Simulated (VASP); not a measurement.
# TiAl2: the relaxed cell at several levels, part 2 of 3

Aim: relax TiAl2 at several levels and hold each cell against experiment. The start is a cell from a database of measured crystal structures.

VASP 6.6.1, plane waves and PAW; the level of theory is named at each step.

Still holding for the runs below: The k-mesh is coarse for a metal.

So far. Step 2 (Relaxation with LDA): It ends with a largest force of 0.005 eV/Å and a pressure of -0.02 GPa. The volume lies -5.5 % from that of the database's start, which holds the thermal and zero-point expansion of its experiment. LDA is known to overbind. The conventional cell has a = 3.877, b = 11.958 and c = 3.933 Å.

## Step 3: Relaxation with PBEsol

This step: PBEsol; plane waves and PAW (Ti_sv, Al) (VASP 6.6.1).

PBEsol restores the gradient expansion of exchange and is tuned for the cells of solids.

Input file INCAR:

```
SYSTEM = TiAl2
PREC = Accurate
ENCUT = 520
EDIFF = 1E-06
NELM = 100
ISMEAR = -1
SIGMA = 0.05
LREAL = .FALSE.
ALGO = Normal
GGA = PS
NBANDS = 24
LASPH = .TRUE.
LORBIT = 11
LWAVE = .FALSE.
LCHARG = .FALSE.
KPAR = 4
IBRION = 2
NSW = 60
ISIF = 3
EDIFFG = -0.01
```

Input file POSCAR:

```
TiAl2
1.0
    1.9795500000     -6.0472000000      0.0000000000
    1.9795500000      6.0472000000      0.0000000000
    0.0000000000      0.0000000000      4.0315000000
Ti Al
2 4
Direct
    0.6490000000      0.3510000000      0.0000000000
    0.3510000000      0.6490000000      0.0000000000
    0.0000000000      0.0000000000      0.0000000000
    0.8240000000      0.1760000000      0.5000000000
    0.1760000000      0.8240000000      0.5000000000
    0.5000000000      0.5000000000      0.5000000000
```

Input file KPOINTS:

```
Automatic mesh
0
Gamma
5 5 5
0 0 0
```

PAW data sets: Ti_sv and Al (PBE family, release 64).

On the command line:

```sh
$ mpirun -np 4 vasp_std
```

Output:

```text
[banner, memory and clock lines left out]
running    4 mpi-ranks, on    1 nodes
 distrk:  each k-point on    1 cores,    4 groups
 distr:  one band on    1 cores,    1 groups

 POSCAR found type information on POSCAR TiAl
 POSCAR found :  2 types and       6 ions
 [... a notice as in an earlier step ...]

 LDA part: xc-table for (Slater+PW92), standard interpolation
 POSCAR, INCAR and KPOINTS ok, starting setup
 FFT: planning ... GRIDC
 FFT: planning ... GRID_SOFT
 FFT: planning ... GRID
 WAVECAR not read
 entering main loop
       N       E                     dE             d eps       ncg     rms          rms(c)
DAV:   1     0.329107502619E+03    0.32911E+03   -0.16785E+04  1296   0.150E+03
DAV:   2     0.271477806267E+00   -0.32884E+03   -0.32346E+03  1296   0.436E+02
DAV:   3    -0.362430923293E+02   -0.36515E+02   -0.36010E+02  2320   0.120E+02
DAV:   4    -0.394857928330E+02   -0.32427E+01   -0.32290E+01  1864   0.328E+01
DAV:   5    -0.396799107632E+02   -0.19412E+00   -0.19410E+00  1992   0.681E+00    0.155E+01
DAV:   6    -0.365116101898E+02    0.31683E+01   -0.48201E+01  1816   0.471E+01    0.695E+00
DAV:   7    -0.356277212539E+02    0.88389E+00   -0.11630E+01  1656   0.229E+01    0.357E+00
DAV:   8    -0.355419253280E+02    0.85796E-01   -0.12434E+00  1728   0.822E+00    0.124E+00
DAV:   9    -0.355210702208E+02    0.20855E-01   -0.24840E-01  1720   0.390E+00    0.410E-01
DAV:  10    -0.355216545894E+02   -0.58437E-03   -0.67291E-03  1656   0.656E-01    0.223E-01
DAV:  11    -0.355213257539E+02    0.32884E-03   -0.83338E-03  1984   0.573E-01    0.114E-01
DAV:  12    -0.355212543987E+02    0.71355E-04   -0.14086E-03  1752   0.269E-01    0.209E-02
DAV:  13    -0.355212435356E+02    0.10863E-04   -0.74471E-05  1704   0.770E-02    0.124E-02
DAV:  14    -0.355212437811E+02   -0.24550E-06   -0.37819E-06  1624   0.171E-02
   1 F= -.35521244E+02 E0= -.35509157E+02  d E =-.355212E+02
 curvature:   0.00 expect dE= 0.000E+00 dE for cont linesearch  0.000E+00
 trial: gam= 0.00000 g(F)=  0.790E-01 g(S)=  0.772E-01 ort = 0.000E+00 (trialstep = 0.100E+01)
 search vector abs. value=  0.156E+00
 bond charge predicted
       N       E                     dE             d eps       ncg     rms          rms(c)
DAV:   1    -0.360129473196E+02   -0.49170E+00   -0.28301E+01  1528   0.888E+01    0.635E+00
DAV:   2    -0.357377754321E+02    0.27517E+00   -0.82316E+00  1704   0.242E+01    0.230E+00
DAV:   3    -0.356114057144E+02    0.12637E+00   -0.12177E+00  1840   0.773E+00    0.117E+00
DAV:   4    -0.356012933914E+02    0.10112E-01   -0.21116E-01  2000   0.341E+00    0.583E-01
DAV:   5    -0.356053814074E+02   -0.40880E-02   -0.24504E-02  1848   0.134E+00    0.243E-01
DAV:   6    -0.356092507114E+02   -0.38693E-02   -0.37897E-03  2256   0.347E-01    0.189E-01
DAV:   7    -0.356117873427E+02   -0.25366E-02   -0.53152E-03  1824   0.373E-01    0.291E-02
DAV:   8    -0.356119315183E+02   -0.14418E-03   -0.13456E-03  1864   0.185E-01    0.440E-02
DAV:   9    -0.356119587877E+02   -0.27269E-04   -0.13267E-04  1704   0.873E-02    0.809E-03
DAV:  10    -0.356119583427E+02    0.44501E-06   -0.85356E-06  1544   0.241E-02
   2 F= -.35611958E+02 E0= -.35600412E+02  d E =-.907146E-01
[...]
3 F= -.35613308E+02 E0= -.35601675E+02  d E =-.920643E-01
[...]
4 F= -.35637100E+02 E0= -.35624501E+02  d E =-.237922E-01
[...]
5 F= -.35637124E+02 E0= -.35624497E+02  d E =-.238157E-01
[...]
6 F= -.35640350E+02 E0= -.35627696E+02  d E =-.322663E-02
[...]
7 F= -.35641335E+02 E0= -.35628650E+02  d E =-.421087E-02
 curvature:  -1.10 expect dE=-0.183E-03 dE for cont linesearch -0.127E-08
 trial: gam= 0.04307 g(F)=  0.367E-04 g(S)=  0.130E-03 ort = 0.230E-05 (trialstep = 0.122E+01)
 search vector abs. value=  0.176E-03
 bond charge predicted
       N       E                     dE             d eps       ncg     rms          rms(c)
DAV:   1    -0.356419434907E+02   -0.60877E-03   -0.17037E-02  1576   0.153E+00    0.177E-01
DAV:   2    -0.356416022539E+02    0.34124E-03   -0.50263E-03  1728   0.599E-01    0.780E-02
DAV:   3    -0.356414599834E+02    0.14227E-03   -0.95294E-04  1688   0.195E-01    0.447E-02
DAV:   4    -0.356414296262E+02    0.30357E-04   -0.18170E-04  2200   0.111E-01    0.162E-02
DAV:   5    -0.356414318148E+02   -0.21886E-05   -0.14662E-05  1504   0.322E-02    0.118E-02
DAV:   6    -0.356414355473E+02   -0.37325E-05   -0.46842E-06  1720   0.164E-02    0.131E-03
DAV:   7    -0.356414358279E+02   -0.28058E-06   -0.93682E-07   808   0.476E-03
   8 F= -.35641436E+02 E0= -.35628717E+02  d E =-.101150E-03
 trial-energy change:   -0.000101  1 .order   -0.000106   -0.000204   -0.000008
 step:   1.2798(harm=  1.2707)  dis= 0.00153  next Energy=   -35.641436 (dE=-0.101E-03)
 reached required accuracy - stopping structural energy minimisation
```

Elapsed: 2.3 min, on 4 MPI ranks of AMD EPYC 7R43, shared host; peak memory 1 GiB.

From OUTCAR (step 3):

```text
The static configuration has the point symmetry D_2h.

 Found     27 irreducible k-points:

   NELECT =      36.0000    total number of electrons

 E-fermi :   8.6487

 k-point     1 :       0.0000    0.0000    0.0000
  band No.  band energies     occupation
    ...
     14       6.8954      2.00000
     15       7.0143      2.00000
     16       7.9345      2.00000
     17       8.0929      1.99997
     18       8.1503      1.99991
     19       9.0076      0.00153
     20       9.2100      0.00003
     21       9.4920      0.00000
     22       9.6478      0.00000
     23       9.6937      0.00000
    ...

 k-point     2 :       0.2000    0.0000    0.0000
  band No.  band energies     occupation
    ...
     14       6.9795      2.00000
     15       7.0137      2.00000
     16       7.6262      2.00000
     17       8.0338      1.99999
     18       8.2756      1.99885
     19       9.0140      0.00134
     20       9.5330      0.00000
     21       9.7269      0.00000
     22      10.2640      0.00000
     23      10.3653      0.00000
    ...

  Total        0.0283877      0.0567313      0.0276190     -0.0000000      0.0000000      0.0000000
  in kB        0.4867126      0.9726681      0.4735328     -0.0000000      0.0000000      0.0000000
  external PRESSURE =       0.6443045 kB  Pullay stress =       0.0000000 kB

  energy-cutoff  :      520.00
  volume of cell :       93.45
      direct lattice vectors                 reciprocal lattice vectors
     1.954023609 -6.023573921  0.000000000     0.255882272 -0.083007199  0.000000000
     1.954023609  6.023573921  0.000000000     0.255882272  0.083007199  0.000000000
     0.000000000  0.000000000  3.969671641     0.000000000  0.000000000  0.251910004

 POSITION                                       TOTAL-FORCE (eV/Angst)
 -----------------------------------------------------------------------------------
      1.95402     -1.88463      0.00000         0.000000     -0.000447      0.000000
      1.95402      1.88463      3.96967         0.000000      0.000447      0.000000
      0.00000      0.00000      0.00000         0.000000      0.000000      0.000000
      1.95402     -3.93803      1.98484         0.000000     -0.007438     -0.000000
      1.95402      3.93803      1.98484         0.000000      0.007438      0.000000
      1.95402      0.00000      1.98484        -0.000000     -0.000000      0.000000
 -----------------------------------------------------------------------------------
    total drift:                               -0.000000     -0.000000     -0.000000

  FREE ENERGIE OF THE ION-ELECTRON SYSTEM (eV)
  ---------------------------------------------------
  free  energy   TOTEN  =       -35.6414358279 eV

  energy  without entropy=      -35.6159977702  energy(sigma->0) =      -35.62871680

 total charge
# of ion       s       p       d       tot
------------------------------------------
    1        2.182   6.119   2.016  10.316
    2        2.182   6.119   2.016  10.316
    3        0.423   0.410   0.000   0.833
    4        0.410   0.414   0.000   0.824
    5        0.410   0.414   0.000   0.824
    6        0.419   0.414   0.000   0.833
--------------------------------------------------
tot          6.027  13.889   4.032  23.947

[... 8 parts as in an earlier step ...]

[... 5 further parts left out ...]
```

CONTCAR:

```
TiAl2
   1.00000000000000
     1.9540236094994969   -6.0235739211066175    0.0000000000000000
     1.9540236094994969    6.0235739211066175    0.0000000000000000
     0.0000000000000000    0.0000000000000000    3.9696716413294988
  Ti              Al
     2     4
Direct
     0.6564379902870957    0.3435620097129043    0.0000000000000000
     0.3435620097129043    0.6564379902870957    1.0000000000000000
     0.0000000000000000    0.0000000000000000    0.0000000000000000
     0.8268850898316653    0.1731149101683346    0.5000000000000000
     0.1731149101683346    0.8268850898316653    0.5000000000000000
     0.5000000000000000    0.5000000000000000    0.5000000000000000
```

The PAW data sets were made with PBE, which is usual practice but a small mismatch for other functionals.

Relaxation path:

| step | energy less that of the first step (eV) | largest force (eV/Å) | pressure (GPa) | volume (Å³) |
| --- | --- | --- | --- | --- |
| 1 | 0.0000 | 0.8891 | -2.65 | 96.52 |
| 2 | -0.0907 | 0.4849 | 1.19 | 92.84 |
| 3 | -0.0921 | 0.4229 | 1.76 | 92.35 |
| 4 | -0.1159 | 0.1074 | -0.10 | 93.63 |
| 5 | -0.1159 | 0.1049 | -0.13 | 93.67 |
| 6 | -0.1191 | 0.0606 | -0.11 | 93.60 |
| 7 | -0.1201 | 0.0194 | -0.05 | 93.53 |
| 8 | -0.1202 | 0.0074 | 0.06 | 93.45 |

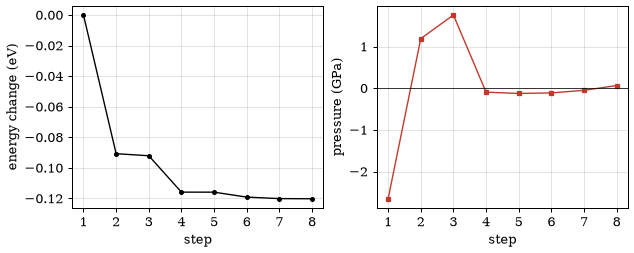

Energy and pressure along the relaxation.

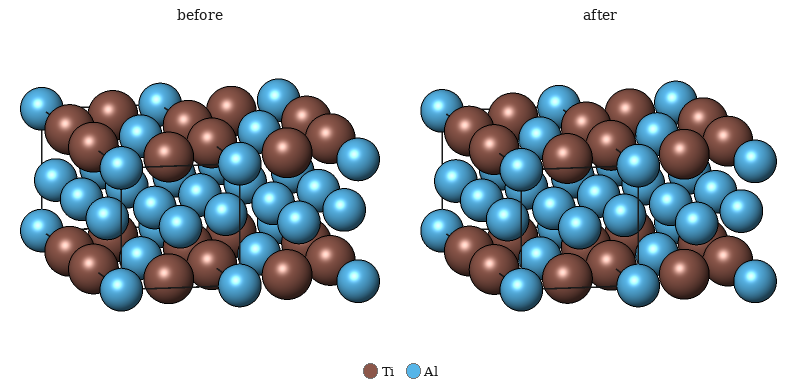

Before and after, at one scale.

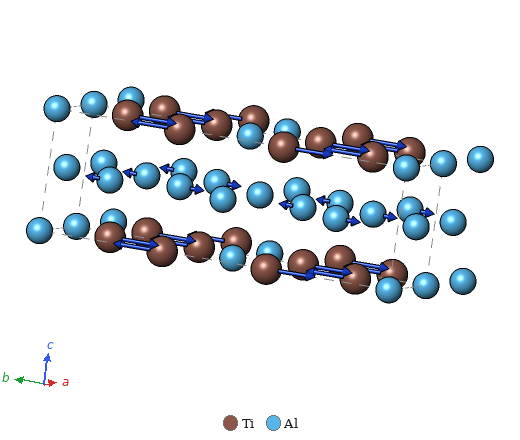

Displacements in the relaxation, exaggerated, measured against the changing cell; the longest in the cell stands for 0.09 Å. 2×1×1 conventional cells are drawn. Some periodic images of atoms are drawn too.

| conventional cell, symmetrised | before | after | change |
| --- | --- | --- | --- |
| a (Å) | 3.959 | 3.908 | -1.3 % |
| b (Å) | 12.094 | 12.047 | -0.4 % |
| c (Å) | 4.032 | 3.970 | -1.5 % |
| volume (Å³/atom) | 16.09 | 15.57 | -3.2 % |

The atoms that moved most (Å, as changes of fractional coordinates times the final cell):

| atom | dx | dy | dz | length |
| --- | --- | --- | --- | --- |
| Ti1 | 0.000 | -0.090 | 0.000 | 0.090 |
| Ti2 | 0.000 | 0.090 | 0.000 | 0.090 |
| Al4 | 0.000 | -0.035 | 0.000 | 0.035 |
| Al5 | 0.000 | 0.035 | 0.000 | 0.035 |

The relaxed structure:

```cif
data_structure
_symmetry_space_group_name_H-M 'P 1'
_symmetry_Int_Tables_number 1
_cell_length_a 6.3326
_cell_length_b 6.3326
_cell_length_c 3.9697
_cell_angle_alpha 90.000
_cell_angle_beta 90.000
_cell_angle_gamma 144.054
_cell_volume 93.45
loop_
_atom_site_label
_atom_site_type_symbol
_atom_site_fract_x
_atom_site_fract_y
_atom_site_fract_z
_atom_site_occupancy
Ti1 Ti 0.65644 0.34356 0.00000 1
Ti2 Ti 0.34356 0.65644 0.00000 1
Al3 Al 0.00000 0.00000 0.00000 1
Al4 Al 0.82689 0.17311 0.50000 1
Al5 Al 0.17311 0.82689 0.50000 1
Al6 Al 0.50000 0.50000 0.50000 1
```

This step gave:

| Item | Value |
| --- | --- |
| free energy (TOTEN) | -35.64 eV |
| energy at zero smearing | -35.63 eV |
| Fermi energy | 8.649 eV |
| pressure | 0.06443 GPa |
| SCF cycles over all ionic steps | 67 |

It ends at 15.57 Å³/atom, -3.2 % from the start, with 0.06 GPa left. The conventional cell has a = 3.908, b = 12.047 and c = 3.970 Å.

## Step 4: Relaxation with r2SCAN

This step: r2SCAN; plane waves and PAW (Ti_sv, Al) (VASP 6.6.1).

r2SCAN adds the kinetic-energy density, costs more than a GGA and is run with LASPH.

INCAR, as its differences from that of step 3:

```diff
@@ -9,5 +9,5 @@
 ALGO = Normal
-GGA = PS
+METAGGA = R2SCAN
+LASPH = .TRUE.
 NBANDS = 24
-LASPH = .TRUE.
 LORBIT = 11
```

POSCAR is that of step 3.

KPOINTS is that of step 3.

On the command line:

```sh
$ mpirun -np 4 vasp_std
```

Output:

```text
[banner, memory and clock lines left out]
running    4 mpi-ranks, on    1 nodes
[...]
[... a notice as in an earlier step ...]

 LDA part: xc-table for (None), standard interpolation
 POSCAR, INCAR and KPOINTS ok, starting setup
[...]
entering main loop
       N       E                     dE             d eps       ncg     rms          rms(c)
DAV:   1     0.321564397797E+03    0.32156E+03   -0.17398E+04  1296   0.155E+03
DAV:   2    -0.221266779162E+02   -0.34369E+03   -0.33809E+03  1296   0.453E+02
DAV:   3    -0.614615875214E+02   -0.39335E+02   -0.38775E+02  2368   0.125E+02
DAV:   4    -0.652855388244E+02   -0.38240E+01   -0.38023E+01  1848   0.361E+01
[...]
DAV:  14    -0.555686255875E+02   -0.19701E-05   -0.34649E-06  1424   0.131E-02    0.308E-03
DAV:  15    -0.555686269754E+02   -0.13879E-05   -0.30565E-06  1256   0.105E-02    0.135E-03
DAV:  16    -0.555686271645E+02   -0.18909E-06   -0.22604E-07   904   0.346E-03
   1 F= -.55568627E+02 E0= -.55558453E+02  d E =-.555686E+02
[... from here on, the cycles between the ionic steps are left out ...]
   2 F= -.55661038E+02 E0= -.55650376E+02  d E =-.924107E-01
   3 F= -.55666924E+02 E0= -.55655946E+02  d E =-.982964E-01
   4 F= -.55682834E+02 E0= -.55671646E+02  d E =-.159108E-01
   5 F= -.55683130E+02 E0= -.55671950E+02  d E =-.162062E-01
   6 F= -.55687003E+02 E0= -.55675941E+02  d E =-.387336E-02
   7 F= -.55687433E+02 E0= -.55676401E+02  d E =-.430349E-02
   8 F= -.55687436E+02 E0= -.55676406E+02  d E =-.430586E-02
   9 F= -.55687626E+02 E0= -.55676519E+02  d E =-.190245E-03
 trial-energy change:   -0.000190  1 .order   -0.000193   -0.000308   -0.000078
 step:   1.5175(harm=  1.5175)  dis= 0.00262  next Energy=   -55.687642 (dE=-0.206E-03)
 reached required accuracy - stopping structural energy minimisation
```

It took 11 min on 4 MPI ranks; peak memory 1.1 GiB; 43 min of CPU time.

Parts of OUTCAR (step 4):

```text
  Total       -0.0268991      0.0201183     -0.0132179      0.0000000      0.0000000      0.0000000
  in kB       -0.4568570      0.3416905     -0.2244933      0.0000000      0.0000000      0.0000000
  external PRESSURE =      -0.1132199 kB  Pullay stress =       0.0000000 kB

 POSITION                                       TOTAL-FORCE (eV/Angst)
 -----------------------------------------------------------------------------------
      1.96007     -1.88982      0.00000        -0.000000      0.007512     -0.000000
      1.96007      1.88982      3.99017        -0.000000     -0.007512      0.000000
      0.00000     -0.00000      0.00000        -0.000000      0.000000     -0.000000
      1.96007     -3.94658      1.99509        -0.000000     -0.008822     -0.000000
      1.96007      3.94658      1.99509        -0.000000      0.008822     -0.000000
      1.96007      0.00000      1.99509         0.000000      0.000000     -0.000000
 -----------------------------------------------------------------------------------
    total drift:                                0.000000      0.000000     -0.000000

  FREE ENERGIE OF THE ION-ELECTRON SYSTEM (eV)
  ---------------------------------------------------
  free  energy   TOTEN  =       -55.6876257863 eV

  energy  without entropy=      -55.6654125128  energy(sigma->0) =      -55.67651915

[... 2 parts as in an earlier step ...]

[... 2 further parts left out ...]
[key lines of the parts left out:]
E-fermi :   8.6557
```

Step by step:

| step | energy less that of the first step (eV) | largest force (eV/Å) | pressure (GPa) | volume (Å³) |
| --- | --- | --- | --- | --- |
| 1 | 0.0000 | 1.0111 | -1.80 | 96.52 |
| 2 | -0.0924 | 0.4566 | 0.73 | 94.01 |
| 3 | -0.0983 | 0.2703 | 1.63 | 93.22 |
| 4 | -0.1142 | 0.1025 | -0.66 | 94.89 |
| 5 | -0.1145 | 0.1150 | -0.41 | 94.69 |
| 6 | -0.1184 | 0.0570 | -0.10 | 94.41 |
| 7 | -0.1188 | 0.0315 | 0.03 | 94.30 |
| 8 | -0.1188 | 0.0296 | 0.04 | 94.29 |
| 9 | -0.1190 | 0.0088 | -0.01 | 94.33 |

| conventional cell, symmetrised | before | after | change |
| --- | --- | --- | --- |
| a (Å) | 3.959 | 3.920 | -1.0 % |
| b (Å) | 12.094 | 12.062 | -0.3 % |
| c (Å) | 4.032 | 3.990 | -1.0 % |
| volume (Å³/atom) | 16.09 | 15.72 | -2.3 % |

The atoms that moved most (Å, as changes of fractional coordinates times the final cell):

| atom | dx | dy | dz | length |
| --- | --- | --- | --- | --- |
| Ti1 | 0.000 | -0.093 | 0.000 | 0.093 |
| Ti2 | 0.000 | 0.093 | 0.000 | 0.093 |
| Al4 | 0.000 | -0.039 | 0.000 | 0.039 |
| Al5 | 0.000 | 0.039 | 0.000 | 0.039 |

Final coordinates:

```xyz
6
Lattice="1.9601 -6.0308 0.0000 1.9601 6.0308 0.0000 0.0000 0.0000 3.9902" Properties=species:S:1:pos:R:3 pbc="T T T"
Ti    1.9601   -1.8898    0.0000
Ti    1.9601    1.8898    0.0000
Al    0.0000    0.0000    0.0000
Al    1.9601   -3.9466    1.9951
Al    1.9601    3.9466    1.9951
Al    1.9601    0.0000    1.9951
```

It ends at 15.72 Å³/atom, -2.3 % from the start, with -0.01 GPa left. The conventional cell has a = 3.920, b = 12.062 and c = 3.990 Å.

[end of part 2 of 3]

[Lines on the potential files, build, host, timing and source positions are cut from VASP's logs without a mark.]

[Logs are printed without paths, hosts, clocks, repeated set-up lines and the standing remarks that a program may print on its own settings, such as how far it seeks lower states.]

[Hosts, paths, dates, database ids (printed as entryN), source tags and the programs' standing remarks are cut or masked in the printed files.]

[A measured line is paired with the nearest computed mode of its activity, which favours agreement.]

[In band tables of VASP the shares of atoms and orbitals are scaled to a sum of 1 inside the atoms' spheres.]
